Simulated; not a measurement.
## CHF₃: single-point calculation

The run: single-point calculation of CHF₃. Method and program: RKS PBE-D4/def2-TZVPP.

The geometry comes from this level: PBE0-D4/def2-TZVP.

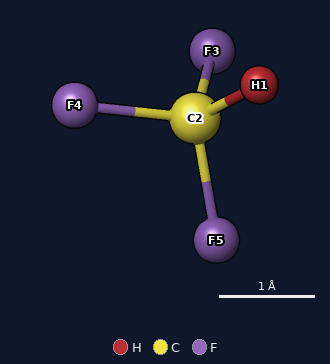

The input geometry (ball-and-stick view, seen at a tilt; atoms are numbered from 1 in the order of the input). Bond lengths as drawn: C–F 1.33 Å and C–H 1.09 Å.

**Input**
```yaml
crystal:
  periodic: [false, false, false]
  atoms:
    - {symbol: H, position_ang: [-0.794227, 0.135931, 1.147917]}
    - {symbol: C, position_ang: [-1.103467, 0.497150, 0.164034]}
    - {symbol: F, position_ang: [-2.309869, 0.026588, -0.145268]}
    - {symbol: F, position_ang: [-0.241656, 0.097550, -0.768869]}
    - {symbol: F, position_ang: [-1.152735, 1.827533, 0.152255]}
basis:
  gaussian: {orbitals: def2-TZVPP}
hamiltonian: {xc: pbe, dispersion: d4}
```

Run as:
```bash
dft run in.yaml --threads 8 --pin off --events-out ev --progress --plain --max-ram 19148MiB
```

**Output**
```
Functional definition: PBE
  name "PBE"
  cite "Perdew, Burke & Ernzerhof, Phys. Rev. Lett. 77, 3865 (1996) doi:10.1103/PhysRevLett.77.3865"
  parent pbe
  parameter kappa = 0.804
  parameter beta = 0.06672455060314922
  exchange = pbe_x(kappa = kappa, mu = beta*pi^2/3)
  correlation = pbe_c(beta = beta)
707 factors; their error is unknown
mean field evaluation 1: about -9197.4720 eV, gradient 3.7e1 eV
mean field evaluation 2: about -9195.3165 eV, gradient 5.6e1 eV
mean field evaluation 4: about -9199.2581 eV, gradient 1.7e0 eV
mean field evaluation 8: about -9199.2596 eV, gradient 3.0e-2 eV
mean field evaluation 16: about -9199.2461 eV, gradient 1.9e-5 eV
mean field -9199.24612095 eV, -338.0660594719 hartree, gradient 1.9e-5 eV, S^2 0.000000; 0 other end points of the search recorded, 0 dependent functions left out
reference -9199.24614138 eV, -338.0660602229 hartree; 17, 17 occupied and 121, 121 virtual orbitals, 707 factors
Total energy: -9199.29340588 eV, -338.0677971609 hartree
```

**Results in brief**

```tsv
quantity	value
outcome	converged
total energy	−9199.2934 eV
mean-field energy	−9199.2461 eV
dispersion energy	−0.0473 eV
SCF solution under orbital rotations	stable
hardware	8 threads of Arm Neoverse V1, 23 GiB of memory available, shared host
peak memory	0.45 GiB
```

The PBE-D4/def2-TZVPP run behind this (5 atoms in its input) took 0.45 s on 8 threads of Arm Neoverse V1. The machine was shared, so the time is rough. The program was a development build.
